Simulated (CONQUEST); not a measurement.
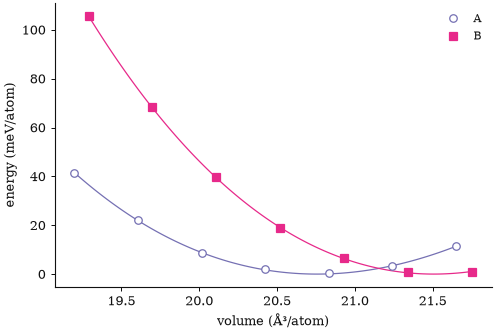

The figure compares two calculations of the energy against volume, each curve from its own zero. The first is for Zr₂Au, space group I4/mmm (No. 139).

The cell holds 6 atoms.

How it was computed, with CONQUEST 1.3: DFT in numerical atomic orbitals with pseudopotentials, no spin polarisation; energies at scaled volumes of the given cell, shape and fractions fixed, counted from the fit's minimum, third-order Birch-Murnaghan fit. Level: PBE.

- k mesh: 8×8×3
- occupations: Fermi–Dirac
- smearing width: 0.05 eV
- potentials: PseudoDojo NC PBE
- program settings: basis DZP, grid points 32,32,108

In the second, Au is replaced by Zn on all its sites, which gives Zr₂Zn in the same structure.

**Which of A and B is the second calculation, and what did the change do?**

A. The equilibrium volume falls from 21.51 to 20.76 Å³/atom (−3.5 %) and the bulk modulus falls from 126 to 101 GPa (−20 %).

For Zr₂Au, limits of the calculation: spin-orbit coupling left out, heavy elements; shape and atomic fractions are frozen while scaling, which makes layered, chain and framework solids too stiff.

For Zr₂Zn, limits of the calculation: shape and atomic fractions are frozen while scaling, which makes layered, chain and framework solids too stiff.

V0 and the bulk modulus come from third-order Birch–Murnaghan fits.

Timing: two timed runs behind this (PBE equation of state) took 16 min of wall time each, on one thread of AMD EPYC 9B14 (Zen 4) or Intel Xeon 6975P-C (Granite Rapids). The hosts were shared, so the times are rough.
